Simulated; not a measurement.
Single-point calculation of AlHSF$_{2}$

The run: single-point calculation of AlHSF$_{2}$. Method and program: RKS PBE-D4/def2-TZVPP.

The geometry comes from this level: PBE0-D4/def2-TZVP.

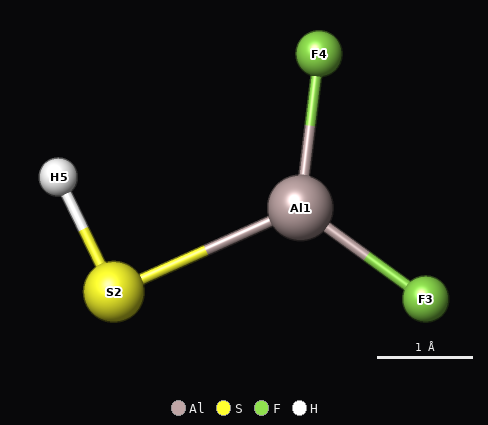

*The structure (ball-and-stick view, seen on its broad side; atoms are numbered from 1 in the order of the input). Sticks mark near contacts.*

## Summary

- outcome: converged
- total energy: −22877.4141 eV
- mean-field energy: −22877.3177 eV
- dispersion energy: −0.0965 eV
- SCF solution under orbital rotations: stable
- hardware: 2 CPU threads, shared host
- wall time: 1.1 s (CPU time 1.9 s)
- peak memory: 0.37 GiB

## The input
```yaml
crystal:
  periodic: [false, false, false]
  atoms:
    - {symbol: Al, position_ang: [0.096209, -0.727094, 0.128725]}
    - {symbol: S, position_ang: [1.821358, 0.268270, -0.688338]}
    - {symbol: F, position_ang: [-0.790726, -1.720212, -0.820860]}
    - {symbol: F, position_ang: [-0.345860, -0.507000, 1.690045]}
    - {symbol: H, position_ang: [2.078525, 0.869613, 0.487678]}
basis:
  gaussian: {orbitals: def2-TZVPP}
hamiltonian: {xc: pbe, dispersion: d4}
```

Command:
```bash
dft run in.yaml --threads 2 --pin off --events-out ev --progress --plain --max-ram 4352MiB
```

## What the program printed
```
Functional definition: PBE
  name "PBE"
  cite "Perdew, Burke & Ernzerhof, Phys. Rev. Lett. 77, 3865 (1996) doi:10.1103/PhysRevLett.77.3865"
  parent pbe
  parameter kappa = 0.804
  parameter beta = 0.06672455060314922
  exchange = pbe_x(kappa = kappa, mu = beta*pi^2/3)
  correlation = pbe_c(beta = beta)
924 factors; their error is unknown
mean field evaluation 1: about -22871.9281 eV, gradient 6.0e1 eV
mean field evaluation 2: about -22848.9285 eV, gradient 1.4e2 eV
mean field evaluation 4: about -22877.2645 eV, gradient 5.2e0 eV
mean field evaluation 8: about -22877.3258 eV, gradient 1.7e-1 eV
mean field evaluation 16: about -22877.3176 eV, gradient 3.9e-5 eV
mean field -22877.31761434 eV, -840.7259155243 hartree, gradient 3.9e-5 eV, S^2 0.000000; 0 other end points of the search recorded, 0 dependent functions left out
reference -22877.31765213 eV, -840.7259169128 hartree; 24, 24 occupied and 136, 136 virtual orbitals, 924 factors
Total energy: -22877.41413154 eV, -840.7294624657 hartree
```
